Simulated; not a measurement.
## Geometry relaxation, with input and output: Ti14Ru (part 1 of 3)

Ti14Ru (defect cell, 15 atoms in the cell), computed with DFT PBE, scalar-relativistic, plane waves, PAW, no spin polarisation.

The structure derives from an entry of the Crystallography Open Database. It belongs to a series of runs on one base structure; here: Ru on a Ti site beside a Ti vacancy, charge +0, atoms relaxed. Figures and captions count atoms from 1; the log counts them from 0 in places.

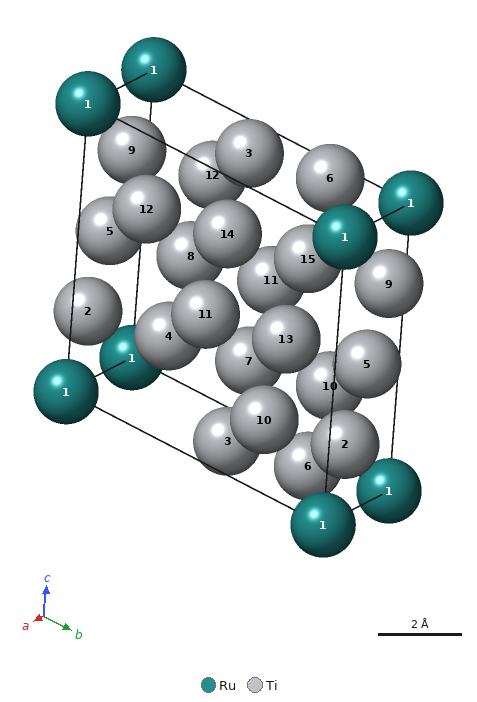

*The starting structure (spheres-only view of the cell of the calculation, seen slightly off an axis; atoms are numbered from 1 in the order of the input). An atom can appear more than once, as a periodic image.*

**Input**
```yaml
crystal:
  lattice:
    - [-4.1120350454, 4.1120350454, -4.1120350454]
    - [-4.1120350454, -4.1120350454, 4.1120350454]
    - [4.1120350454, 4.1120350454, 4.1120350454]
  atoms:
    - { symbol: Ru, position: [0.0, 0.0, 0.0] }
    - { symbol: Ti, position: [0.75, 0.0, 0.25] }
    - { symbol: Ti, position: [0.5, 0.5, 0.0] }
    - { symbol: Ti, position: [0.5, 0.25, 0.25] }
    - { symbol: Ti, position: [0.5, 0.0, 0.5] }
    - { symbol: Ti, position: [0.25, 0.75, 0.0] }
    - { symbol: Ti, position: [0.25, 0.5, 0.25] }
    - { symbol: Ti, position: [0.25, 0.25, 0.5] }
    - { symbol: Ti, position: [0.25, 0.0, 0.75] }
    - { symbol: Ti, position: [0.0, 0.75, 0.25] }
    - { symbol: Ti, position: [0.0, 0.5, 0.5] }
    - { symbol: Ti, position: [0.0, 0.25, 0.75] }
    - { symbol: Ti, position: [0.75, 0.75, 0.5] }
    - { symbol: Ti, position: [0.75, 0.5, 0.75] }
    - { symbol: Ti, position: [0.5, 0.75, 0.75] }
basis:
  ecutwfc: 420
  xc_grid: 2
kpoints:
  mp_grid: { grid: [4, 4, 4], shift: [0.5, 0.5, 0.5] }
hamiltonian:
  xc: pbe
scf:
  occupations: { method: gaussian, width: 0.1 }
output:
  forces: true
  stress: false
  eigenvalues: true
  write_density: true
  write_potential: true
  elf: true
  volumetric_format: npy
relax:
  adjacent_minimum: "off"
  f_tol: 0.02
  max_steps: 60
```

Run on 4 threads of AMD EPYC (Zen 3), 32 GiB of memory available, shared host.

Launched with:
```bash
dft run input.yaml --threads 4 --pin off --max-ram 10240MiB --backend cpu --events-out ev --progress --plain --runs-dir out
```

**The program's output**
```
Engine: dft, x86_64-unknown-linux-gnu
Pseudopotentials: kind: paw
Pseudopotential: Ru, paw, valence charge 16, recommended cutoff 420 eV (normal), Ru.paw
Pseudopotential: Ti, paw, valence charge 12, recommended cutoff 420 eV (normal), Ti.paw
Functional definition: PBE
  parameter kappa = 0.804
  parameter beta = 0.06672455060314922
  exchange = pbe_x(kappa = kappa, mu = beta*pi^2/3)
  correlation = pbe_c(beta = beta)
Crystal: 15 atoms, lattice volume = 278.119 Å³
Basis set: ecut = 420 eV, 5425 PW (Γ), exchange–correlation on 96×96×96 points (8 copies of the dense FFT grid, shifted against one another)
Bands: 111, of which v1, the nominal top of the filled ones, is band 92 counted from 1 (91 counted from 0)
Symmetry: 4 space group operations
Space group: Fmm2 (ITA 42), of the structure as read, at distance tolerance 6.5e-5 Å
k-points: 15 of 64 (time reversal used)
Non-local potential: Ru, projectors of the file, l = 0: 3, l = 1: 2, l = 2: 2, l = 3: 1
Non-local potential: Ti, projectors of the file, l = 0: 3, l = 1: 2, l = 2: 3, l = 3: 1
PAW form: soft (Blöchl's): semilocal exchange-correlation on the pseudo side does not see the compensation charge
PAW one-centre angular grid: Ru, 590 points (default); XC on 64 Gauss nodes
PAW one-centre angular grid: Ti, 590 points (default); XC on 64 Gauss nodes
Initial density: superposition of atomic densities (neutral atoms: chi_scale 0, normalization atom), corrected by the library's trained network
Initial wavefunctions: pseudopotential atomic-orbital guess
Functional: x = pbe(κ = 0.804, μ = 0.2195149727645171), c = pbe(β = 0.06672455060314922)
SCF iter   1: F=—  HF=-40871.565184 eV  |F-HF|=—  |Δ(HF+E_count)|=         —  Δρ=5.83e-3  dr2=1.25e-1  ethr=1.77e-3  ⟨swp⟩=7.6  Hψ=6220  notcnv=0
preconditioner: auto → Kerker (q_TF=auto, 2.547 Å⁻¹)  [metal: Δε(μ)=0.011 eV  Ē_g=2.329 eV  σ=0.100 eV  W_gap=0.06  n_scr=78 (ndim 8)  ℏωp=17.8 eV  f_vac=0.000  D(μ)=23.65/eV (n_scr^D=320)]
SCF iter   2: F=—  HF=-40871.560737 eV  |F-HF|=—  |Δ(HF+E_count)|=   4.45e-3  Δρ=2.71e-3  dr2=2.70e-2  ethr=6.80e-5  ⟨swp⟩=1.7  Hψ=1986  notcnv=0
SCF iter   3: F=—  HF=-40871.559278 eV  |F-HF|=—  |Δ(HF+E_count)|=   1.46e-3  Δρ=6.86e-4  dr2=2.74e-3  ethr=1.47e-5  ⟨swp⟩=2.0  Hψ=1974  notcnv=0
SCF iter   4: F=—  HF=-40871.558842 eV  |F-HF|=—  |Δ(HF+E_count)|=   4.37e-4  Δρ=2.49e-4  dr2=4.67e-4  ethr=1.49e-6  ⟨swp⟩=2.0  Hψ=2061  notcnv=0
SCF iter   5: F=—  HF=-40871.558789 eV  |F-HF|=—  |Δ(HF+E_count)|=   5.30e-5  Δρ=1.14e-4  dr2=8.77e-5  ethr=2.54e-7  ⟨swp⟩=2.1  Hψ=2008  notcnv=0
SCF iter   6: F=-40871.558782 eV  HF=-40871.558783 eV  |F-HF|=1.11e-6  |Δ(HF+E_count)|=   5.75e-6  Δρ=3.80e-5  dr2=7.10e-6  ethr=5.43e-9  ⟨swp⟩=16.3  Hψ=14084  notcnv=0
SCF 1 converged in 6 iterations: F = -40871.558782 eV  dr2 = 7.10e-6
  Residual-converged pass: ⟨swp⟩=1.0  Hψ=1725  notcnv=0  max |occ|·‖R‖ = 7.0e-9 eV (tolerance 1.0e-8 eV)  dr2=7.10e-6  dr2_onsite=2.55e-7  max |Δocc| = 7.5e-11
  greatest PAW one-centre occupation: 0.999 electrons in one spin orbital (limit 2), on the Ti atom at site 12 (counted from 0), in its partial waves of l = 0
relax step   1: F+E_penalty+E_count = -40871.55878185 eV  Δ(F+E_penalty+E_count) = +0.000e0 eV  max|allowed force component| = 2.272e-1 eV/Å  Δτ_max = 0.0000 Å  (6 SCF iters, dr2 threshold 1.00e-5 eV, accepted)
Initial density: handed on by an earlier stage of this run
Initial wavefunctions: those handed on with the density
iter 1 solved again at ethr=8.20e-4 eV; its pass at ethr=3.10e-3 eV (dr2=1.51e0 eV) is discarded
SCF iter   1: F=—  HF=-40871.858802 eV  |F-HF|=—  |Δ(HF+E_count)|=         —  Δρ=1.33e-2  dr2=1.51e0  ethr=8.20e-4  ⟨swp⟩=1.1  Hψ=5312  notcnv=0  defer=66
preconditioner: auto → Kerker (q_TF=auto, 2.547 Å⁻¹)  [metal: Δε(μ)=0.007 eV  Ē_g=2.371 eV  σ=0.100 eV  W_gap=0.04  n_scr=78 (ndim 8)  ℏωp=17.8 eV  f_vac=0.002  D(μ)=23.60/eV (n_scr^D=320)]
SCF iter   2: F=—  HF=-40871.746289 eV  |F-HF|=—  |Δ(HF+E_count)|=   1.13e-1  Δρ=5.89e-3  dr2=3.41e-1  ethr=8.20e-4  ⟨swp⟩=1.9  Hψ=1632  notcnv=0  defer=66
SCF iter   3: F=—  HF=-40871.703185 eV  |F-HF|=—  |Δ(HF+E_count)|=   4.31e-2  Δρ=1.34e-3  dr2=1.52e-2  ethr=1.86e-4  ⟨swp⟩=2.0  Hψ=1970  notcnv=0  defer=66
SCF iter   4: F=—  HF=-40871.700547 eV  |F-HF|=—  |Δ(HF+E_count)|=   2.64e-3  Δρ=3.51e-4  dr2=1.11e-3  ethr=8.26e-6  ⟨swp⟩=2.1  Hψ=2080  notcnv=0  defer=66
SCF iter   5: F=—  HF=-40871.700184 eV  |F-HF|=—  |Δ(HF+E_count)|=   3.63e-4  Δρ=1.61e-4  dr2=1.86e-4  ethr=6.03e-7  ⟨swp⟩=2.0  Hψ=2063  notcnv=0  defer=82
SCF iter   6: F=—  HF=-40871.700158 eV  |F-HF|=—  |Δ(HF+E_count)|=   2.59e-5  Δρ=7.28e-5  dr2=3.27e-5  ethr=1.01e-7  ⟨swp⟩=2.0  Hψ=1986  notcnv=0  defer=82
SCF iter   7: F=—  HF=-40871.700156 eV  |F-HF|=—  |Δ(HF+E_count)|=   2.25e-6  Δρ=2.68e-5  dr2=3.87e-6  ethr=1.78e-8  ⟨swp⟩=2.0  Hψ=1982  notcnv=0  defer=82
SCF iter   8: F=-40871.700156 eV  HF=-40871.700156 eV  |F-HF|=2.35e-7  |Δ(HF+E_count)|=   3.55e-7  Δρ=1.10e-5  dr2=4.84e-7  ethr=1.75e-9  ⟨swp⟩=17.9  Hψ=13176  notcnv=0
SCF 2 converged in 8 iterations: F = -40871.700156 eV  dr2 = 4.84e-7
[... from here on the iterations of each SCF are left out, up to the last one ...]
  Residual-converged pass: ⟨swp⟩=1.0  Hψ=1725  notcnv=0  max |occ|·‖R‖ = 6.9e-9 eV (tolerance 1.0e-8 eV)  dr2=4.84e-7  dr2_onsite=4.23e-8  max |Δocc| = 9.1e-11
relax step   2: F+E_penalty+E_count = -40871.70015614 eV  Δ(F+E_penalty+E_count) = -1.414e-1 eV  max|allowed force component| = 2.078e-1 eV/Å  Δτ_max = 0.0999 Å  (8 SCF iters, dr2 threshold 3.22e-6 eV, accepted)
preconditioner: auto → Kerker (q_TF=auto, 2.547 Å⁻¹)  [metal: Δε(μ)=0.014 eV  Ē_g=2.449 eV  σ=0.100 eV  W_gap=0.08  n_scr=78 (ndim 8)  ℏωp=17.8 eV  f_vac=0.005  D(μ)=19.58/eV (n_scr^D=200)]
SCF 3 converged in 8 iterations: F = -40871.681858 eV  dr2 = 2.40e-6
relax step   3: F+E_penalty+E_count = -40871.68185772 eV  Δ(F+E_penalty+E_count) = +1.830e-2 eV  max|allowed force component| = 6.962e-1 eV/Å  Δτ_max = 0.1953 Å  (8 SCF iters, dr2 threshold 2.70e-6 eV, rejected (line search))
preconditioner: auto → Kerker (q_TF=auto, 2.547 Å⁻¹)  [metal: Δε(μ)=0.013 eV  Ē_g=2.368 eV  σ=0.100 eV  W_gap=0.07  n_scr=78 (ndim 8)  ℏωp=17.8 eV  f_vac=0.002  D(μ)=21.26/eV (n_scr^D=224)]
SCF 4 converged in 9 iterations: F = -40871.811246 eV  dr2 = 6.65e-8
relax step   4: F+E_penalty+E_count = -40871.81124599 eV  Δ(F+E_penalty+E_count) = -1.111e-1 eV  max|allowed force component| = 1.385e-1 eV/Å  Δτ_max = 0.0951 Å  (9 SCF iters, accepted)
preconditioner: auto → Kerker (q_TF=auto, 2.547 Å⁻¹)  [metal: Δε(μ)=0.008 eV  Ē_g=2.406 eV  σ=0.100 eV  W_gap=0.04  n_scr=78 (ndim 8)  ℏωp=17.8 eV  f_vac=0.002  D(μ)=19.24/eV (n_scr^D=200)]
SCF 5 converged in 6 iterations: F = -40871.876905 eV  dr2 = 2.08e-6
relax step   5: F+E_penalty+E_count = -40871.87690458 eV  Δ(F+E_penalty+E_count) = -6.566e-2 eV  max|allowed force component| = 9.273e-2 eV/Å  Δτ_max = 0.0980 Å  (6 SCF iters, dr2 threshold 8.53e-6 eV, accepted)
preconditioner: auto → Kerker (q_TF=auto, 2.547 Å⁻¹)  [metal: Δε(μ)=0.005 eV  Ē_g=2.426 eV  σ=0.100 eV  W_gap=0.03  n_scr=78 (ndim 8)  ℏωp=17.8 eV  f_vac=0.001  D(μ)=20.26/eV (n_scr^D=224)]
SCF 6 converged in 6 iterations: F = -40871.897069 eV  dr2 = 1.62e-6
relax step   6: F+E_penalty+E_count = -40871.89706889 eV  Δ(F+E_penalty+E_count) = -2.016e-2 eV  max|allowed force component| = 1.118e-1 eV/Å  Δτ_max = 0.0645 Å  (6 SCF iters, dr2 threshold 3.82e-6 eV, accepted)
preconditioner: auto → Kerker (q_TF=auto, 2.547 Å⁻¹)  [metal: Δε(μ)=0.009 eV  Ē_g=2.438 eV  σ=0.100 eV  W_gap=0.05  n_scr=78 (ndim 8)  ℏωp=17.8 eV  f_vac=0.001  D(μ)=20.96/eV (n_scr^D=224)]
SCF 7 converged in 6 iterations: F = -40871.920039 eV  dr2 = 3.45e-6
relax step   7: F+E_penalty+E_count = -40871.92003928 eV  Δ(F+E_penalty+E_count) = -2.297e-2 eV  max|allowed force component| = 9.545e-2 eV/Å  Δτ_max = 0.0694 Å  (6 SCF iters, dr2 threshold 5.60e-6 eV, accepted)
preconditioner: auto → Kerker (q_TF=auto, 2.547 Å⁻¹)  [metal: Δε(μ)=0.031 eV  Ē_g=2.501 eV  σ=0.100 eV  W_gap=0.17  n_scr=78 (ndim 8)  ℏωp=17.8 eV  f_vac=0.000  D(μ)=19.25/eV (n_scr^D=200)]
SCF 8 converged in 7 iterations: F = -40871.849844 eV  dr2 = 2.86e-6
relax step   8: F+E_penalty+E_count = -40871.84984440 eV  Δ(F+E_penalty+E_count) = +7.019e-2 eV  max|allowed force component| = 3.751e-1 eV/Å  Δτ_max = 0.1916 Å  (7 SCF iters, dr2 threshold 6.64e-6 eV, rejected (line search))
preconditioner: auto → Kerker (q_TF=auto, 2.547 Å⁻¹)  [metal: Δε(μ)=0.003 eV  Ē_g=2.401 eV  σ=0.100 eV  W_gap=0.02  n_scr=78 (ndim 8)  ℏωp=17.8 eV  f_vac=0.002  D(μ)=21.83/eV (n_scr^D=248)]
SCF 9 converged in 9 iterations: F = -40871.941884 eV  dr2 = 3.42e-8
relax step   9: F+E_penalty+E_count = -40871.94188358 eV  Δ(F+E_penalty+E_count) = -2.184e-2 eV  max|allowed force component| = 5.822e-2 eV/Å  Δτ_max = 0.0677 Å  (9 SCF iters, accepted)
preconditioner: auto → Kerker (q_TF=auto, 2.547 Å⁻¹)  [metal: Δε(μ)=0.004 eV  Ē_g=2.440 eV  σ=0.100 eV  W_gap=0.03  n_scr=78 (ndim 8)  ℏωp=17.8 eV  f_vac=0.001  D(μ)=20.68/eV (n_scr^D=224)]
SCF 10 converged in 8 iterations: F = -40871.958902 eV  dr2 = 2.64e-7
relax step  10: F+E_penalty+E_count = -40871.95890186 eV  Δ(F+E_penalty+E_count) = -1.702e-2 eV  max|allowed force component| = 9.389e-2 eV/Å  Δτ_max = 0.0992 Å  (8 SCF iters, dr2 threshold 1.26e-6 eV, accepted)
preconditioner: auto → Kerker (q_TF=auto, 2.547 Å⁻¹)  [metal: Δε(μ)=0.009 eV  Ē_g=2.421 eV  σ=0.100 eV  W_gap=0.05  n_scr=78 (ndim 8)  ℏωp=17.8 eV  f_vac=0.001  D(μ)=21.40/eV (n_scr^D=224)]
SCF 11 converged in 6 iterations: F = -40871.965496 eV  dr2 = 3.70e-7
relax step  11: F+E_penalty+E_count = -40871.96549604 eV  Δ(F+E_penalty+E_count) = -6.594e-3 eV  max|allowed force component| = 5.938e-2 eV/Å  Δτ_max = 0.0247 Å  (6 SCF iters, dr2 threshold 3.28e-6 eV, accepted)
preconditioner: auto → Kerker (q_TF=auto, 2.547 Å⁻¹)  [metal: Δε(μ)=0.018 eV  Ē_g=2.418 eV  σ=0.100 eV  W_gap=0.10  n_scr=78 (ndim 8)  ℏωp=17.8 eV  f_vac=0.002  D(μ)=20.89/eV (n_scr^D=224)]
SCF 12 converged in 7 iterations: F = -40871.963416 eV  dr2 = 2.72e-7
relax step  12: F+E_penalty+E_count = -40871.96341636 eV  Δ(F+E_penalty+E_count) = +2.080e-3 eV  max|allowed force component| = 1.060e-1 eV/Å  Δτ_max = 0.0290 Å  (7 SCF iters, dr2 threshold 1.41e-6 eV, rejected (line search))
preconditioner: auto → Kerker (q_TF=auto, 2.547 Å⁻¹)  [metal: Δε(μ)=0.018 eV  Ē_g=2.423 eV  σ=0.100 eV  W_gap=0.10  n_scr=78 (ndim 8)  ℏωp=17.8 eV  f_vac=0.001  D(μ)=21.33/eV (n_scr^D=224)]
SCF 13 converged in 7 iterations: F = -40871.967790 eV  dr2 = 8.09e-8
relax step  13: F+E_penalty+E_count = -40871.96779021 eV  Δ(F+E_penalty+E_count) = -2.294e-3 eV  max|allowed force component| = 2.010e-2 eV/Å  Δτ_max = 0.0141 Å  (7 SCF iters, accepted)
preconditioner: auto → Kerker (q_TF=auto, 2.547 Å⁻¹)  [metal: Δε(μ)=0.005 eV  Ē_g=2.410 eV  σ=0.100 eV  W_gap=0.03  n_scr=78 (ndim 8)  ℏωp=17.8 eV  f_vac=0.001  D(μ)=22.77/eV (n_scr^D=248)]
SCF 14 converged in 8 iterations: F = -40871.968983 eV  dr2 = 3.08e-8
relax step  14: F+E_penalty+E_count = -40871.96898279 eV  Δ(F+E_penalty+E_count) = -1.193e-3 eV  max|allowed force component| = 8.111e-2 eV/Å  Δτ_max = 0.0546 Å  (8 SCF iters, accepted)
preconditioner: auto → Kerker (q_TF=auto, 2.547 Å⁻¹)  [metal: Δε(μ)=0.001 eV  Ē_g=2.414 eV  σ=0.100 eV  W_gap=0.01  n_scr=78 (ndim 8)  ℏωp=17.8 eV  f_vac=0.000  D(μ)=22.64/eV (n_scr^D=248)]
SCF 15 converged in 6 iterations: F = -40871.970752 eV  dr2 = 1.87e-7
relax step  15: F+E_penalty+E_count = -40871.97075178 eV  Δ(F+E_penalty+E_count) = -1.769e-3 eV  max|allowed force component| = 4.338e-2 eV/Å  Δτ_max = 0.0286 Å  (6 SCF iters, dr2 threshold 7.54e-7 eV, accepted)
preconditioner: auto → Kerker (q_TF=auto, 2.547 Å⁻¹)  [metal: Δε(μ)=0.005 eV  Ē_g=2.411 eV  σ=0.100 eV  W_gap=0.03  n_scr=78 (ndim 8)  ℏωp=17.8 eV  f_vac=0.000  D(μ)=23.67/eV (n_scr^D=320)]
SCF 16 converged in 7 iterations: F = -40871.971363 eV  dr2 = 2.16e-7
relax step  16: F+E_penalty+E_count = -40871.97136297 eV  Δ(F+E_penalty+E_count) = -6.112e-4 eV  max|allowed force component| = 8.514e-2 eV/Å  Δτ_max = 0.0497 Å  (7 SCF iters, dr2 threshold 5.38e-7 eV, accepted)
preconditioner: auto → Kerker (q_TF=auto, 2.547 Å⁻¹)  [metal: Δε(μ)=0.004 eV  Ē_g=2.416 eV  σ=0.100 eV  W_gap=0.02  n_scr=78 (ndim 8)  ℏωp=17.8 eV  f_vac=0.000  D(μ)=23.38/eV (n_scr^D=320)]
SCF 17 converged in 6 iterations: F = -40871.972536 eV  dr2 = 7.77e-8
relax step  17: F+E_penalty+E_count = -40871.97253568 eV  Δ(F+E_penalty+E_count) = -1.173e-3 eV  max|allowed force component| = 1.040e-2 eV/Å  Δτ_max = 0.0193 Å  (6 SCF iters, dr2 threshold 2.07e-6 eV, accepted)
preconditioner: auto → Kerker (q_TF=auto, 2.547 Å⁻¹)  [metal: Δε(μ)=0.004 eV  Ē_g=2.414 eV  σ=0.100 eV  W_gap=0.02  n_scr=78 (ndim 8)  ℏωp=17.8 eV  f_vac=0.000  D(μ)=23.38/eV (n_scr^D=320)]
SCF 18 converged in 6 iterations: F = -40871.972536 eV  dr2 = 6.69e-12
  greatest PAW one-centre occupation: 0.999 electrons in one spin orbital (limit 2), on the Ti atom at site 3 (counted from 0), in its partial waves of l = 0
relax step  18: F+E_penalty+E_count = -40871.97253571 eV  Δ(F+E_penalty+E_count) = -3.140e-8 eV  max|allowed force component| = 1.039e-2 eV/Å  Δτ_max = 0.0000 Å  (6 SCF iters, accepted)
SCF iter   1: F=—  HF=-40871.976393 eV  |F-HF|=—  |Δ(HF+E_count)|=         —  Δρ=1.86e-3  dr2=3.60e-2  ethr=1.59e-4  ⟨swp⟩=2.0  Hψ=2726  notcnv=0  defer=77
preconditioner: auto → Kerker (q_TF=auto, 2.547 Å⁻¹)  [metal: Δε(μ)=0.015 eV  Ē_g=2.412 eV  σ=0.100 eV  W_gap=0.08  n_scr=78 (ndim 8)  ℏωp=17.8 eV  f_vac=0.000  D(μ)=23.92/eV (n_scr^D=320)]
SCF iter   2: F=—  HF=-40871.973927 eV  |F-HF|=—  |Δ(HF+E_count)|=   2.47e-3  Δρ=9.27e-4  dr2=8.36e-3  ethr=1.96e-5  ⟨swp⟩=1.0  Hψ=1920  notcnv=0  defer=77
SCF iter   3: F=—  HF=-40871.972902 eV  |F-HF|=—  |Δ(HF+E_count)|=   1.03e-3  Δρ=1.91e-4  dr2=1.96e-4  ethr=4.54e-6  ⟨swp⟩=2.0  Hψ=1976  notcnv=0  defer=77
SCF iter   4: F=—  HF=-40871.972878 eV  |F-HF|=—  |Δ(HF+E_count)|=   2.46e-5  Δρ=5.27e-5  dr2=1.74e-5  ethr=1.07e-7  ⟨swp⟩=2.0  Hψ=2077  notcnv=0  defer=77
SCF iter   5: F=—  HF=-40871.972655 eV  |F-HF|=—  |Δ(HF+E_count)|=   2.23e-4  Δρ=1.84e-5  dr2=1.62e-6  ethr=9.46e-9  ⟨swp⟩=2.0  Hψ=1994  notcnv=0  defer=77
SCF iter   6: F=—  HF=-40871.972655 eV  |F-HF|=—  |Δ(HF+E_count)|=   1.51e-7  Δρ=5.70e-6  dr2=2.04e-7  ethr=8.83e-10  ⟨swp⟩=2.0  Hψ=2042  notcnv=0  defer=77
SCF iter   7: F=-40871.972655 eV  HF=-40871.972655 eV  |F-HF|=2.13e-8  |Δ(HF+E_count)|=   2.04e-8  Δρ=2.60e-6  dr2=4.06e-8  ethr=5.43e-11  ⟨swp⟩=15.0  Hψ=10675  notcnv=0
SCF 19 converged in 7 iterations: F = -40871.972655 eV  dr2 = 4.06e-8
relax step  19: F+E_penalty+E_count = -40871.97265473 eV  Δ(F+E_penalty+E_count) = -1.190e-4 eV  max|allowed force component| = 1.108e-2 eV/Å  Δτ_max = 0.0254 Å  (7 SCF iters, accepted)
```

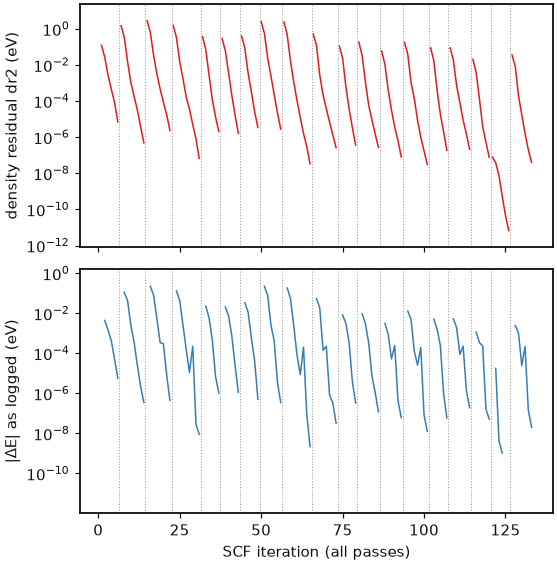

*Convergence of the self-consistent field: density residual dr2 and size of the energy change against the SCF iteration. The dotted lines part the SCF passes of the relaxation: geometry steps, rejected trials and re-solves on a re-selected basis.*

The 19 passes take 6 to 9 iterations each, 133 in all.

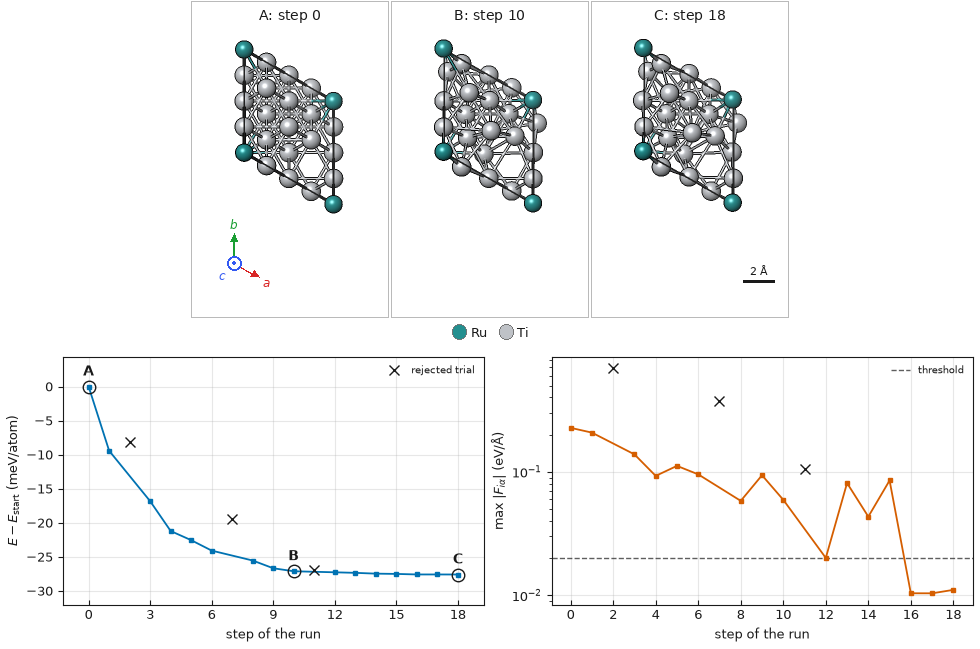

*Frames of the relaxation (ball-and-stick view of the cell of the calculation, along the c axis) above the curves, on which the letters mark them (the first geometry is step 0 here and step 1 in the log).*
